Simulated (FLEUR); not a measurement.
# Ir: 5 runs along one coordinate

System: Ir (Fm-3m, 1 atom in the cell).
Method: Kohn-Sham DFT of a periodic cell, BLYP, all-electron, no spin polarisation (FLEUR MaX-R8.1 (later development tree)).

The 5 runs differ only in the geometry, by an even scaling of the cell at fixed fractional positions. The structure derives from an entry of the Crystallography Open Database.

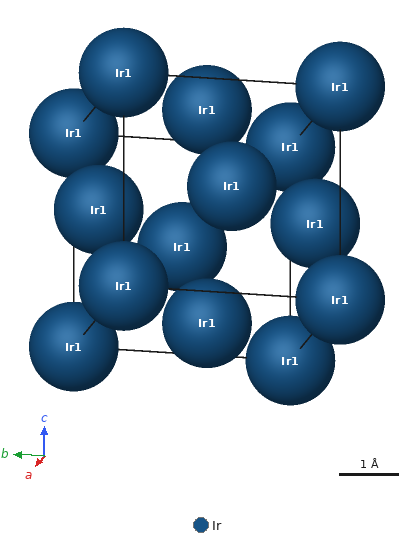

Figure 1. The structure of run 3 (spheres-only view of the cell 4 times as large as that of the calculation, set on its symmetry axes, seen at an oblique angle; atoms are numbered from 1 in the order of the input).

**Input of run 3**
```
<?xml version="1.0" encoding="UTF-8" standalone="no"?>
<fleurInput fleurInputVersion="0.39">
   <comment>
      Ir                                                                                                  
   </comment>
   <calculationSetup>
      <cutoffs Kmax="4.22" Gmax="13.1" GmaxXC="13.1" numbands="0"/>
      <scfLoop itmax="60" minDistance="0.00001" maxIterBroyd="15" imix="Anderson" alpha="0.05" precondParam="0.0" spinf="2.0" sdNocoIR="T"/>
      <coreElectrons ctail="T" frcor="F" kcrel="0" coretail_lmax="0"/>
      <xcFunctional name="LibXC" relativisticCorrections="F">
         <LibXCName exchange="gga_x_b88" correlation="gga_c_lyp"/>
      </xcFunctional>
      <magnetism jspins="1"/>
      <soc l_soc="F" theta="0.0" phi="0.0" spav="F"/>
      <expertModes spex="0" secvar="F"/>
      <geometryOptimization l_f="F" forcealpha="1.0" forcemix="BFGS" epsdisp="0.00001" epsforce="0.00001"/>
      <ldaU l_linMix="F" mixParam="0.05" spinf="1.0"/>
   </calculationSetup>
   <cell>
      <bzIntegration valenceElectrons="31.0" mode="hist" fermiSmearingEnergy="0.00183747">
         <kPointListSelection listName="default-1"/>
         <!-- k-points included here -->
         <xi:include xmlns:xi="http://www.w3.org/2001/XInclude" href="kpts.xml"> </xi:include>
      </bzIntegration>
      <!-- symmetry operations included here -->
      <xi:include xmlns:xi="http://www.w3.org/2001/XInclude" href="sym.xml"> </xi:include>
      <bulkLattice scale="1.0000000000">
         <bravaisMatrix>
            <row-1>    0.0000000000000000     3.6199593642837598     3.6199593642837598</row-1>
            <row-2>    3.6199593642837598     0.0000000000000000     3.6199593642837598</row-2>
            <row-3>    3.6199593642837598     3.6199593642837598     0.0000000000000000</row-3>
         </bravaisMatrix>
      </bulkLattice>
   </cell>
   <atomSpecies>
      <species name="Iridium (Ir)" element="Ir" atomicNumber="77">
         <mtSphere radius="2.32" gridPoints="783" logIncrement="0.017"/>
         <atomicCutoffs lmax="9" lnonsphr="7"/>
         <electronConfig flipSpins="F">
            <coreConfig>(1s1/2) (2s1/2) (2p1/2) (2p3/2) (3s1/2) (3p1/2) (3p3/2) (4s1/2) (3d3/2) (3d5/2) (4p1/2) (4p3/2) (4d3/2) (4d5/2)</coreConfig>
            <valenceConfig>(4f5/2) (4f7/2) (5s1/2) (5p1/2) (5p3/2) (6s1/2) (5d3/2) (5d5/2)</valenceConfig>
            <stateOccupation state="(5d3/2)" spinUp="1.400000" spinDown="1.400000"/>
            <stateOccupation state="(5d5/2)" spinUp="2.100000" spinDown="2.100000"/>
         </electronConfig>
         <energyParameters s="6" p="6" d="5" f="5"/>
         <lo type="SCLO" l="0" n="5" eDeriv="0"/>
         <lo type="SCLO" l="0" n="5" eDeriv="1"/>
         <lo type="SCLO" l="1" n="5" eDeriv="0"/>
         <lo type="SCLO" l="1" n="5" eDeriv="1"/>
         <lo type="SCLO" l="3" n="4" eDeriv="0"/>
         <lo type="SCLO" l="3" n="4" eDeriv="1"/>
         <lo type="SCLO" l="2" n="5" eDeriv="2"/>
      </species>
   </atomSpecies>
   <atomGroups>
      <atomGroup species="Iridium (Ir)">
         <relPos label="                   1">.0000000000 .0000000000 .0000000000</relPos>
         <force calculate="T" relaxXYZ="TTT"/>
      </atomGroup>
   </atomGroups>
   <output dos="F" band="F" slice="F">
      <checks vchk="F" cdinf="F"/>
      <bandDOS minEnergy="-.5*Htr" maxEnergy="0.5*Htr" sigma="0.015" storeEVData="T"/>
      <vacuumDOS vacdos="F" integ="F" star="F" nstars="0" locx1="0.0" locy1="0.0" locx2="0.0" locy2="0.0" nstm="0" tworkf="0.0"/>
      <unfoldingBand unfoldBand="F" supercellX="1" supercellY="1" supercellZ="1"/>
      <plotting iplot="0" polar="F">
         <plot TwoD="T" vec1="  1.0  0.0  0.0" vec2="  0.0  1.0  0.0" vec3="  0.0  0.0  1.0" zero="  0.0  0.0  0.0" file="plot"/>
      </plotting>
      <chargeDensitySlicing numkpt="0" minEigenval="0.0" maxEigenval="0.0" nnne="0" pallst="F"/>
      <specialOutput eonly="F"/>
      <moessbauerParams electricFieldGradient="T" isomerShift="T" coreHyperfine="T" valenceHyperfine="T"/>
      <magneticCircularDichroism mcd="F" energyLo="-10.0" energyUp="0.0"/>
   </output>
  <!-- We include the file relax.xml here to enable relaxations (see documentation) -->
  <xi:include xmlns:xi="http://www.w3.org/2001/XInclude" href="relax.xml"> <xi:fallback/> </xi:include>
</fleurInput>
```

Command:
```bash
inpgen -f crystal.txt -profile fastHighL; fleur_MPI
```

Lattice vectors (Å) and fractional positions of run 3:
```
   0.000000    1.915600    1.915600
   1.915600    0.000000    1.915600
   1.915600    1.915600    0.000000
Ir  0.000000  0.000000  0.000000
```

Run 4 has the same physical settings and fractional positions; its lattice vectors (Å) are:
```
   0.000000    1.940808    1.940808
   1.940808    0.000000    1.940808
   1.940808    1.940808    0.000000
```

**Results, with one run withheld**

```tsv
run	volume per atom (Å³)	free energy per atom, from the lowest run given (meV)
1	13.215	320.83
2	13.496	225.66
3	14.059	90.78
4	14.621	?
5	14.902	0.00
```

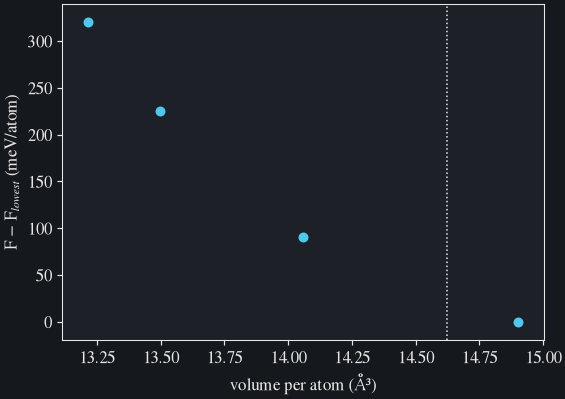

Figure 2. Free energy per atom of the runs given; the dotted line marks run 4.

Fit the runs given and predict run 4.

A quadratic polynomial in V^(−2/3) (the Birch–Murnaghan form), fitted to the 4 runs given, misses them by at most 0.33 meV per atom. With x = V^(−2/3) − 0.17303 Å⁻², it reads F = 123.4 + 25917 x + 1.3038e+06 x² (meV per atom). At run 4 it gives 17.08 meV per atom, and the run itself gives 17.56. The fit has no minimum inside this range.

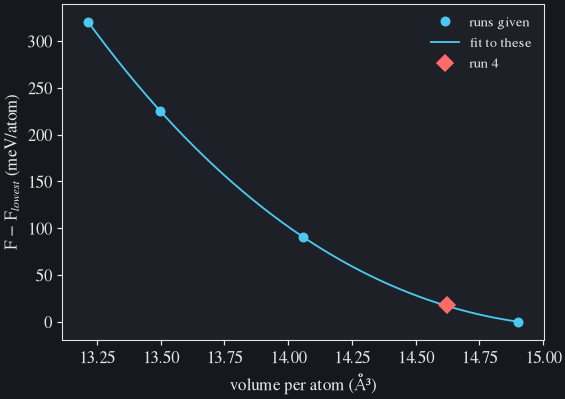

Figure 3. The fit and the withheld run.

**Output (run 4)**
```
Welcome to FLEUR        (www.flapw.de)
      MaX-Release 8.1          (www.max-centre.eu)
 func_ids         131         106         131         106
The functional 'Becke 88' is an exchange functional, it belongs to the 'GGA' family and is defined in the reference(s):
[1] A. D. Becke.,  Phys. Rev. A 38, 3098 (1988)
The functional 'Lee, Yang & Parr' is a correlation functional, it belongs to the 'GGA' family and is defined in the reference(s):
[1] C. Lee, W. Yang, and R. G. Parr.,  Phys. Rev. B 37, 785 (1988)
[2] B. Miehlich, A. Savin, H. Stoll, and H. Preuss.,  Chem. Phys. Lett. 157, 200 (1989)
 Using same functional for VXC and EXC

 ========== k-point set info ==========
 Selected k-point list: default-1
 k-point list type: mesh
 12 x 12 x 12
 Number of k points: 72

 ------------Calculation Setup---------------------------
 Number of MPI-tasks      :            1
 Number of PE/node        :            1
 Number of OMP-threads    :            1
 Most efficient MPI parallelization for:
           1           2           3           4           6           8           9          12          18          24          36          72
 Additional eigenvalue parallelization possible
 Number of basis functions:          186
 Approximate size of matrices (H+S) per k-point:         0.001 GB
 --------------------------------------------------------

 Iteration:     1   Distance:      63.12589140 me/bohr^3

 Iteration:     2   Distance:      59.90489010 me/bohr^3

 Iteration:     3   Distance:       2.33237587 me/bohr^3

 Iteration:     4   Distance:       1.24782217 me/bohr^3

 Iteration:     5   Distance:       1.04532617 me/bohr^3

 Iteration:     6   Distance:       0.35912445 me/bohr^3

 Iteration:     7   Distance:       0.01628656 me/bohr^3

 Iteration:     8   Distance:       0.01430011 me/bohr^3

 Iteration:     9   Distance:       0.00159551 me/bohr^3

 Iteration:    10   Distance:       0.00024590 me/bohr^3

 Iteration:    11   Distance:       0.00008304 me/bohr^3

 Iteration:    12   Distance:       0.00001169 me/bohr^3

 Iteration:    13   Distance:       0.00000792 me/bohr^3

 ********************************************************************
 Run finished successfully
 Stop message:
   all done
 ********************************************************************
```

Notes: Spin–orbit coupling is left out, which matters for Ir.

Timing: 5 timed runs behind this (BLYP equation of state) took 7.5 to 9.2 s of wall time each (median 8.1 s), on one thread of Arm Neoverse V2. The hosts were shared, so the times are rough.
